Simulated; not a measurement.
## Molecular dynamics of CH₇FSi₃

- system: CH₇FSi₃
- method: UKS revPBE-d4/6-31G*

The geometry comes from this level: PBE0-D4/def2-TZVP. Figures and captions count atoms from 1; the log counts them from 0 in places.

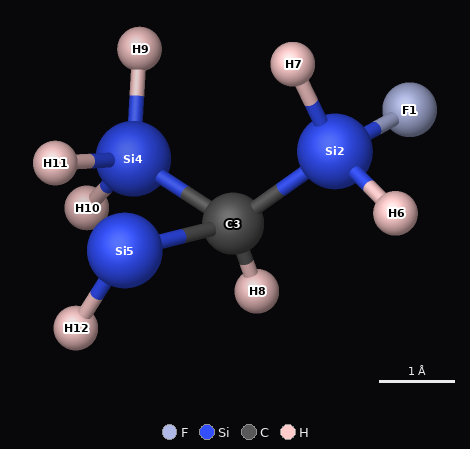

Fig. 1: The input geometry (ball-and-stick view, seen at a tilt; atoms are numbered from 1 in the order of the input). Bond lengths as drawn: C–H 1.09 Å, C–Si 1.82 to 1.99 Å, F–Si 1.61 Å and H–Si 1.48 to 1.63 Å.

**Input file**
```yaml
crystal:
  periodic: [false, false, false]
  atoms:
    - {symbol: F, position_ang: [-2.497759, -0.436572, 1.360797]}
    - {symbol: Si, position_ang: [-1.446002, 0.680455, 0.888649]}
    - {symbol: C, position_ang: [-0.376198, 0.063331, -0.468936]}
    - {symbol: Si, position_ang: [0.947210, -1.132465, -0.091616]}
    - {symbol: Si, position_ang: [1.175782, 1.268573, -0.794054]}
    - {symbol: H, position_ang: [-2.241321, 1.856788, 0.459680]}
    - {symbol: H, position_ang: [-0.600997, 1.019809, 2.061889]}
    - {symbol: H, position_ang: [-0.907472, -0.171778, -1.391545]}
    - {symbol: H, position_ang: [1.082926, -1.618389, 1.299930]}
    - {symbol: H, position_ang: [1.282162, -2.151213, -1.105844]}
    - {symbol: H, position_ang: [2.139713, -0.028328, -0.065840]}
    - {symbol: H, position_ang: [1.518856, 0.594587, -2.119110]}
basis:
  gaussian: {orbitals: "6-31G*"}
magnetization: {spin_polarized: true, initial_magnetization: 0}
hamiltonian: {xc: {name: revPBE}, dispersion: d4}
md: {timestep: 1 fs, n_steps: 30, ensemble: nvt_langevin, temperature: 1000, initial_velocities: maxwell_boltzmann, friction: 0.01, seed: 336}
```

Run on 4 threads of AMD EPYC, 23 GiB of memory available, shared host.

Launch command:
```bash
dft run in.yaml --threads 4 --pin off --events-out ev --progress --plain --max-ram 10444MiB
```

**The program's output**
```
Functional definition: revPBE
  name "revPBE"
  cite "Zhang & Yang, Phys. Rev. Lett. 80, 890 (1998) doi:10.1103/PhysRevLett.80.890"
  cite "Perdew, Burke & Ernzerhof, Phys. Rev. Lett. 77, 3865 (1996) doi:10.1103/PhysRevLett.77.3865"
  parameter kappa = 1.245
  parameter beta = 0.06672455060314922
  exchange = pbe_x(kappa = kappa, mu = beta*pi^2/3)
  correlation = pbe_c(beta = beta)
1217 factors; their error is unknown
mean field evaluation 1: about -27485.1518 eV, gradient 4.2e1 eV
mean field evaluation 2: about -27463.6778 eV, gradient 7.0e1 eV
mean field evaluation 4: about -27493.0319 eV, gradient 4.5e0 eV
mean field evaluation 8: about -27493.0431 eV, gradient 1.3e-1 eV
mean field evaluation 16: about -27493.0432 eV, gradient 2.2e-5 eV
mean field -27493.04322339 eV, -1010.3507030056 hartree, gradient 2.2e-5 eV, S^2 0.000000; 0 other end points of the search recorded, 0 dependent functions left out
the calculation of the forces begins
reference -27493.04327667 eV, -1010.3507049635 hartree; 32, 32 occupied and 69, 69 virtual orbitals, 1217 factors
md step     0: t =     0.00 fs  T =   916.7 K  F+E_penalty+E_count = -27493.98893468 eV  E_kin = 1.421860 eV  (31 SCF iters)
these checks for a lower state are left out or cut short: starts, cluster_reference, orbital_swaps, neighbouring_geometries, increment
1217 factors; their error is unknown
mean field -27492.98891230 eV, -1010.3487071098 hartree, gradient 1.3e-5 eV, S^2 0.000000; 0 other end points of the search recorded, 0 dependent functions left out
the calculation of the forces begins
reference -27492.98896544 eV, -1010.3487090626 hartree; 32, 32 occupied and 69, 69 virtual orbitals, 1217 factors
md step     1: t =     1.00 fs  T =   896.5 K  F+E_penalty+E_count = -27493.94377705 eV  E_kin = 1.390574 eV  (31 SCF iters, 5 dispersion substeps)
[... from here on the SCF iterations and repeated set-up lines of each step are left out, up to the last step ...]
md step     2: t =     2.00 fs  T =   787.6 K  F+E_penalty+E_count = -27493.79347069 eV  E_kin = 1.221703 eV  (32 SCF iters, 5 dispersion substeps)
md step     3: t =     3.00 fs  T =   690.1 K  F+E_penalty+E_count = -27493.61406934 eV  E_kin = 1.070398 eV  (31 SCF iters, 5 dispersion substeps)
md step     4: t =     4.00 fs  T =   630.6 K  F+E_penalty+E_count = -27493.46036438 eV  E_kin = 0.978080 eV  (32 SCF iters, 5 dispersion substeps)
md step     5: t =     5.00 fs  T =   569.9 K  F+E_penalty+E_count = -27493.35891153 eV  E_kin = 0.883956 eV  (32 SCF iters, 5 dispersion substeps)
md step     6: t =     6.00 fs  T =   539.0 K  F+E_penalty+E_count = -27493.31137589 eV  E_kin = 0.836094 eV  (31 SCF iters, 5 dispersion substeps)
md step     7: t =     7.00 fs  T =   570.9 K  F+E_penalty+E_count = -27493.27294560 eV  E_kin = 0.885529 eV  (32 SCF iters, 5 dispersion substeps)
md step     8: t =     8.00 fs  T =   515.8 K  F+E_penalty+E_count = -27493.19766151 eV  E_kin = 0.800058 eV  (32 SCF iters, 5 dispersion substeps)
md step     9: t =     9.00 fs  T =   410.7 K  F+E_penalty+E_count = -27493.12166207 eV  E_kin = 0.637067 eV  (32 SCF iters, 5 dispersion substeps)
md step    10: t =    10.00 fs  T =   452.4 K  F+E_penalty+E_count = -27493.11774305 eV  E_kin = 0.701693 eV  (34 SCF iters, 5 dispersion substeps)
md step    11: t =    11.00 fs  T =   507.2 K  F+E_penalty+E_count = -27493.16140645 eV  E_kin = 0.786725 eV  (32 SCF iters, 5 dispersion substeps)
md step    12: t =    12.00 fs  T =   512.0 K  F+E_penalty+E_count = -27493.20835508 eV  E_kin = 0.794191 eV  (33 SCF iters, 5 dispersion substeps)
md step    13: t =    13.00 fs  T =   548.7 K  F+E_penalty+E_count = -27493.27940938 eV  E_kin = 0.851139 eV  (33 SCF iters, 5 dispersion substeps)
md step    14: t =    14.00 fs  T =   504.9 K  F+E_penalty+E_count = -27493.36991817 eV  E_kin = 0.783124 eV  (32 SCF iters, 5 dispersion substeps)
md step    15: t =    15.00 fs  T =   606.9 K  F+E_penalty+E_count = -27493.46816613 eV  E_kin = 0.941382 eV  (32 SCF iters, 5 dispersion substeps)
md step    16: t =    16.00 fs  T =   607.0 K  F+E_penalty+E_count = -27493.55025030 eV  E_kin = 0.941550 eV  (32 SCF iters, 5 dispersion substeps)
md step    17: t =    17.00 fs  T =   705.2 K  F+E_penalty+E_count = -27493.58206969 eV  E_kin = 1.093927 eV  (33 SCF iters, 5 dispersion substeps)
md step    18: t =    18.00 fs  T =   690.4 K  F+E_penalty+E_count = -27493.53897057 eV  E_kin = 1.070867 eV  (32 SCF iters, 5 dispersion substeps)
md step    19: t =    19.00 fs  T =   688.2 K  F+E_penalty+E_count = -27493.45039642 eV  E_kin = 1.067550 eV  (33 SCF iters, 5 dispersion substeps)
md step    20: t =    20.00 fs  T =   654.6 K  F+E_penalty+E_count = -27493.40689269 eV  E_kin = 1.015401 eV  (32 SCF iters, 5 dispersion substeps)
md step    21: t =    21.00 fs  T =   709.3 K  F+E_penalty+E_count = -27493.43871128 eV  E_kin = 1.100265 eV  (32 SCF iters, 5 dispersion substeps)
md step    22: t =    22.00 fs  T =   697.7 K  F+E_penalty+E_count = -27493.42371706 eV  E_kin = 1.082140 eV  (32 SCF iters, 5 dispersion substeps)
md step    23: t =    23.00 fs  T =   636.5 K  F+E_penalty+E_count = -27493.33657686 eV  E_kin = 0.987348 eV  (32 SCF iters, 5 dispersion substeps)
md step    24: t =    24.00 fs  T =   613.8 K  F+E_penalty+E_count = -27493.23202605 eV  E_kin = 0.952153 eV  (32 SCF iters, 5 dispersion substeps)
md step    25: t =    25.00 fs  T =   606.8 K  F+E_penalty+E_count = -27493.14751232 eV  E_kin = 0.941281 eV  (32 SCF iters, 5 dispersion substeps)
md step    26: t =    26.00 fs  T =   604.6 K  F+E_penalty+E_count = -27493.10043819 eV  E_kin = 0.937871 eV  (32 SCF iters, 5 dispersion substeps)
md step    27: t =    27.00 fs  T =   644.1 K  F+E_penalty+E_count = -27493.06827465 eV  E_kin = 0.999124 eV  (32 SCF iters, 5 dispersion substeps)
md step    28: t =    28.00 fs  T =   585.2 K  F+E_penalty+E_count = -27493.02511653 eV  E_kin = 0.907763 eV  (32 SCF iters, 5 dispersion substeps)
md step    29: t =    29.00 fs  T =   571.3 K  F+E_penalty+E_count = -27492.98476444 eV  E_kin = 0.886131 eV  (32 SCF iters, 5 dispersion substeps)
these checks for a lower state are left out or cut short: starts, cluster_reference, orbital_swaps, neighbouring_geometries, increment
1217 factors; their error is unknown
mean field -27492.01514908 eV, -1010.3129219716 hartree, gradient 1.8e-5 eV, S^2 0.000000; 0 other end points of the search recorded, 0 dependent functions left out
the calculation of the forces begins
reference -27492.01520306 eV, -1010.3129239552 hartree; 32, 32 occupied and 69, 69 virtual orbitals, 1217 factors
1217 factors; their error is unknown
mean field evaluation 256: about -27492.1341 eV, gradient 1.4e-1 eV
mean field -27492.01514908 eV, -1010.3129219716 hartree, gradient 1.8e-5 eV, S^2 0.000000; 1 other end points of the search recorded, 0 dependent functions left out
the calculation of the forces begins
reference -27492.01520306 eV, -1010.3129239552 hartree; 32, 32 occupied and 69, 69 virtual orbitals, 1217 factors
md step    30: t =    30.00 fs  T =   620.0 K  F+E_penalty+E_count = -27492.98288491 eV  E_kin = 0.961712 eV  (34 SCF iters, 5 dispersion substeps)
```

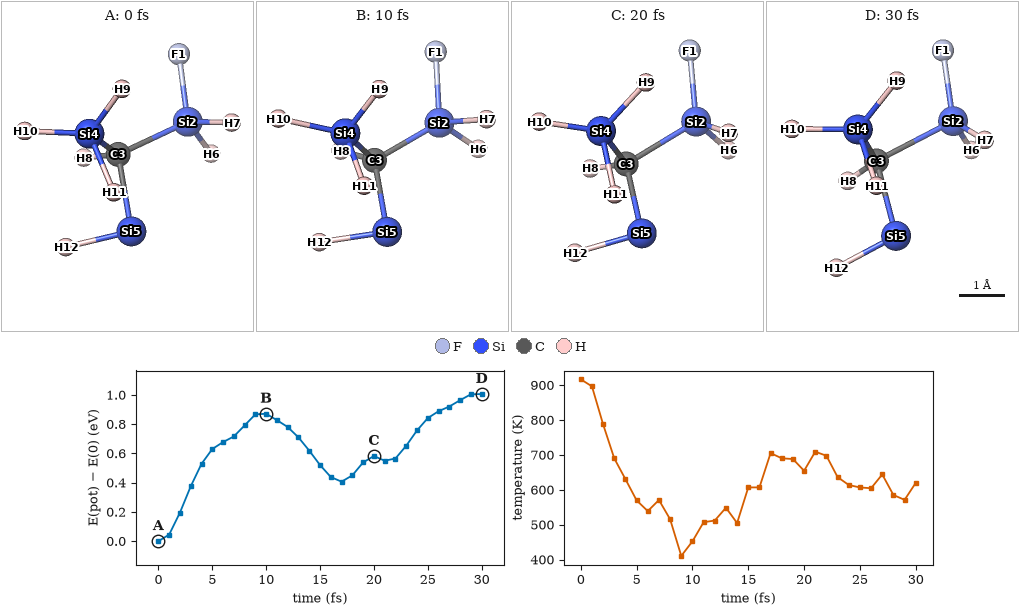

Fig. 2: Frames of the molecular dynamics (ball-and-stick, seen at a tilt) above the curves, on which the letters mark them. The trajectory kept here has 31 frames over 30 fs. The temperature starts at 917 K, ranges from 411 to 917 K and averages 640 K over the second half. The potential energy ends 1.006 eV above its first value. After an unweighted best fit of the last frame on the first, the root-mean-square displacement is 0.28 Å, and H7 has moved furthest (0.45 Å).

```
Total energy: -27492.98293888 eV, -1010.3484875908 hartree
Atom 0 at    -2.453898    -0.500455     1.501665 Å, force     0.491964     0.483528     0.166295 eV/Å
Atom 1 at    -1.504098     0.679013     0.851592 Å, force     1.599907    -1.972046    -2.447059 eV/Å
Atom 2 at    -0.372234    -0.038278    -0.667241 Å, force    -0.140681     1.741386     3.064735 eV/Å
Atom 3 at     0.830863    -1.164825     0.133063 Å, force     0.452001    -0.342090    -0.903188 eV/Å
Atom 4 at     1.225190     1.204475    -0.929047 Å, force    -0.039111     0.384880     1.029167 eV/Å
Atom 5 at    -2.333288     1.664236     0.263532 Å, force    -1.171861     1.287478    -0.299464 eV/Å
Atom 6 at    -0.359112     1.215148     1.593375 Å, force    -0.014095     0.118349     1.118396 eV/Å
Atom 7 at    -0.690059    -0.040808    -1.670843 Å, force    -1.050062    -0.987349    -1.370223 eV/Å
Atom 8 at     0.739422    -1.426930     1.641032 Å, force    -0.009484     0.041638    -0.732100 eV/Å
Atom 9 at     1.174788    -2.249807    -0.842739 Å, force     0.190596    -0.286850     0.509097 eV/Å
Atom 10 at     2.156041    -0.204947     0.063142 Å, force    -0.263865     0.095814    -0.171958 eV/Å
Atom 11 at     1.599194     0.782245    -2.361495 Å, force    -0.045310    -0.564739     0.036302 eV/Å
Dipole moment:    -0.076907    -0.165922     0.017783 e Å
```

**Trajectory as extended XYZ (Å, eV, eV/Å), 8 of the 31 frames kept, from step=0 to step=30**
```
12
Properties=species:S:1:pos:R:3:forces:R:3 step=0 time_fs=0.0 energy=-27493.98894 temperature=916.7
F    -2.4978   -0.4366    1.3608   -0.7599  -0.7999   0.3245
Si   -1.4460    0.6805    0.8886    0.2537   0.4844   0.0886
C    -0.3762    0.0633   -0.4689   -0.0948   0.1010  -0.1689
Si    0.9472   -1.1325   -0.0916    0.0719  -0.4570   0.1480
Si    1.1758    1.2686   -0.7941    0.1654   0.7718  -0.0301
H    -2.2413    1.8568    0.4597   -0.1095   0.2856  -0.1420
H    -0.6010    1.0198    2.0619    0.2380   0.1048   0.1670
H    -0.9075   -0.1718   -1.3915   -0.1859  -0.0779  -0.3047
H     1.0829   -1.6184    1.2999    0.0430  -0.0640   0.2396
H     1.2822   -2.1512   -1.1058    0.0738  -0.1718  -0.1896
H     2.1397   -0.0283   -0.0658    0.2521  -0.0798   0.1690
H     1.5189    0.5946   -2.1191    0.0521  -0.0972  -0.3014
12
Properties=species:S:1:pos:R:3:forces:R:3 step=4 time_fs=4.0 energy=-27493.46036 temperature=630.6
F    -2.4892   -0.4369    1.4135   -0.4832  -0.5357  -0.2556
Si   -1.4391    0.6625    0.8476   -1.6094   2.2260   2.0909
C    -0.4077    0.1138   -0.4905    0.1098  -1.7088  -2.1681
Si    0.9464   -1.1278   -0.0790    0.2351   0.1351   2.3181
Si    1.1778    1.2660   -0.8033    0.3758   0.0331  -0.5406
H    -2.2537    2.0162    0.6273    0.5238  -1.1567  -0.3410
H    -0.6860    1.0267    2.0795    0.6439  -0.0191  -0.0231
H    -1.0296   -0.2957   -1.3954    1.1879   0.8078   1.1113
H     1.0975   -1.6344    1.4051   -0.2996   0.4809  -1.0206
H     1.2621   -2.2406   -0.9330    0.1167  -0.6381  -0.9249
H     2.2690   -0.1305    0.0202   -0.9311   0.1128  -0.3675
H     1.4619    0.4646   -2.1137    0.1304   0.2628   0.1211
12
Properties=species:S:1:pos:R:3:forces:R:3 step=9 time_fs=9.0 energy=-27493.12166 temperature=410.7
F    -2.4805   -0.4472    1.4674   -0.0145  -0.1852  -0.7433
Si   -1.4432    0.6538    0.8091   -1.0058   1.3225   4.2845
C    -0.4306    0.1655   -0.5496    2.8083  -0.7130   1.5376
Si    0.9440   -1.1291   -0.0366   -0.0208  -0.8489  -0.6521
Si    1.1804    1.2543   -0.8168    0.1857   0.0537  -0.8865
H    -2.2187    1.9389    0.7298   -0.1967  -0.0961  -0.7440
H    -0.6500    1.0256    2.0932    0.2841  -0.2520  -0.8415
H    -1.0119   -0.3066   -1.2566   -1.1410  -0.9706  -2.7160
H     1.0223   -1.5323    1.3602   -0.2258  -0.0733   0.7852
H     1.2808   -2.4210   -0.8581   -0.4220   1.1245   0.2083
H     2.2581   -0.2287    0.0149   -0.5899   0.2927  -0.4023
H     1.3731    0.4362   -2.1431    0.3382   0.3457   0.1700
12
Properties=species:S:1:pos:R:3:forces:R:3 step=13 time_fs=13.0 energy=-27493.27941 temperature=548.7
F    -2.4829   -0.4519    1.4861    0.2944   0.0054  -0.7597
Si   -1.4546    0.6606    0.8028   -0.2645  -0.6704   2.9496
C    -0.4197    0.1937   -0.5829   -0.1717  -3.0377  -1.1291
Si    0.9390   -1.1379    0.0047   -1.0601  -0.6075  -1.1934
Si    1.1856    1.2425   -0.8283    0.1392   0.4107  -0.7157
H    -2.2445    1.8389    0.7089   -1.0047   1.3000  -0.7397
H    -0.5711    1.0021    1.9660    0.4394   0.0040  -0.0841
H    -1.0305   -0.3801   -1.3940    1.1277   1.1771   0.5986
H     0.9064   -1.4405    1.4122   -0.0375  -0.1485   1.0491
H     1.2790   -2.4342   -0.7826   -0.3967   0.9470   0.1930
H     2.1523   -0.2243   -0.0797    0.5213   0.4606  -0.0665
H     1.3626    0.4834   -2.1599    0.4132   0.1594  -0.1019
12
Properties=species:S:1:pos:R:3:forces:R:3 step=17 time_fs=17.0 energy=-27493.58207 temperature=705.2
F    -2.4806   -0.4613    1.4920    0.4758   0.1584  -0.4908
Si   -1.4655    0.6640    0.8159   -0.8544   0.3201   0.4554
C    -0.4002    0.1826   -0.6210   -0.3507  -2.3447   0.2698
Si    0.9255   -1.1481    0.0337   -1.3535   1.3878   1.4259
Si    1.1951    1.2354   -0.8476    0.2775   0.6729  -0.7148
H    -2.3720    1.8683    0.5915    0.2579  -0.2906  -0.1638
H    -0.4381    1.0020    1.8117    0.2716   0.2310   0.5760
H    -0.9131   -0.3163   -1.4814    0.3225   0.5709   0.1323
H     0.7996   -1.3801    1.5849    0.3336   0.1803  -1.2049
H     1.2330   -2.3410   -0.7093    0.0863  -0.8091  -0.6726
H     2.1468   -0.1668   -0.1890    0.2800  -0.2034   0.4016
H     1.4204    0.5218   -2.2050    0.2534   0.1264  -0.0142
12
Properties=species:S:1:pos:R:3:forces:R:3 step=21 time_fs=21.0 energy=-27493.43871 temperature=709.3
F    -2.4788   -0.4754    1.4948    0.5012   0.3085  -0.1705
Si   -1.4860    0.6646    0.8306    0.2587   0.9603  -1.1647
C    -0.3856    0.1275   -0.6613    0.0542  -0.9091   2.3267
Si    0.9003   -1.1622    0.0674   -0.8617   1.6208   0.2240
Si    1.2000    1.2290   -0.8695    0.5251   0.4408  -0.7497
H    -2.4324    1.8915    0.4353    0.7820  -0.9983   0.4556
H    -0.2867    1.0624    1.7181   -0.8880  -0.0879   0.1733
H    -0.7621   -0.1665   -1.6152   -0.7015  -0.4379  -0.8539
H     0.7309   -1.3434    1.6074    0.4278   0.0547  -1.0804
H     1.2292   -2.3127   -0.7558    0.1315  -0.6686  -0.2807
H     2.1825   -0.1194   -0.2231   -0.2244  -0.4982   0.6122
H     1.4916    0.5580   -2.2864   -0.0049   0.2147   0.5082
12
Properties=species:S:1:pos:R:3:forces:R:3 step=26 time_fs=26.0 energy=-27493.10044 temperature=604.6
F    -2.4717   -0.4933    1.4997    0.5981   0.5095   0.0422
Si   -1.4992    0.6693    0.8436    1.6796  -0.3231  -2.0631
C    -0.3670    0.0359   -0.6682   -0.9339   0.2285   0.1308
Si    0.8644   -1.1648    0.1161    0.3701   0.1857  -3.6768
Si    1.2096    1.2131   -0.8978    0.4398   0.4103   0.2331
H    -2.3586    1.7611    0.3176   -0.2652   0.2088   0.2787
H    -0.2394    1.1801    1.6006   -1.1219  -0.3138   0.4663
H    -0.6812   -0.0449   -1.7749   -0.1276  -0.6265   1.7383
H     0.7300   -1.3313    1.5245    0.0595  -0.2882   1.2904
H     1.2067   -2.3228   -0.8604   -0.0957   0.4544   0.9751
H     2.2138   -0.1461   -0.0944   -0.5664  -0.2171   0.1984
H     1.5399    0.7099   -2.3449   -0.0364  -0.2286   0.3865
12
Properties=species:S:1:pos:R:3:forces:R:3 step=30 time_fs=30.0 energy=-27492.98289 temperature=620.0
F    -2.4539   -0.5005    1.5017    0.4920   0.4835   0.1663
Si   -1.5041    0.6790    0.8516    1.5999  -1.9720  -2.4471
C    -0.3722   -0.0383   -0.6672   -0.1407   1.7414   3.0647
Si    0.8309   -1.1648    0.1331    0.4520  -0.3421  -0.9032
Si    1.2252    1.2045   -0.9290   -0.0391   0.3849   1.0292
H    -2.3333    1.6642    0.2635   -1.1719   1.2875  -0.2995
H    -0.3591    1.2151    1.5934   -0.0141   0.1183   1.1184
H    -0.6901   -0.0408   -1.6708   -1.0501  -0.9873  -1.3702
H     0.7394   -1.4269    1.6410   -0.0095   0.0416  -0.7321
H     1.1748   -2.2498   -0.8427    0.1906  -0.2868   0.5091
H     2.1560   -0.2049    0.0631   -0.2639   0.0958  -0.1720
H     1.5992    0.7822   -2.3615   -0.0453  -0.5647   0.0363
```

**Summary**

| quantity | value |
| --- | --- |
| outcome | finished |
| mean temperature over the second half | 640 K |
| trajectory | 30 steps, 30 fs |
| ensemble | nvt_langevin |
| temperature in the input | 1000 K |
| time step | 1 fs |
| potential energy (last step) | −27492.9829 eV |
| mean-field energy (last step) | −27492.0152 eV |
| dispersion energy (last step) | −0.9677 eV |
| SCF solution under orbital rotations (last step) | stable |
| largest force (length of the vector) (last step) | 3.528 eV/Å |
| dipole moment (last step) | 0.88 D |
| wall time | 51 s (CPU time 3.2 min) |
| peak memory | 0.61 GiB |

**Notes**

So short a trajectory is not equilibrated. The logged temperature at the start can lie below the typed one, since it is counted over all degrees of freedom. The temperature stays far from the 1000 K of the thermostat over the second half: the run isn't equilibrated.
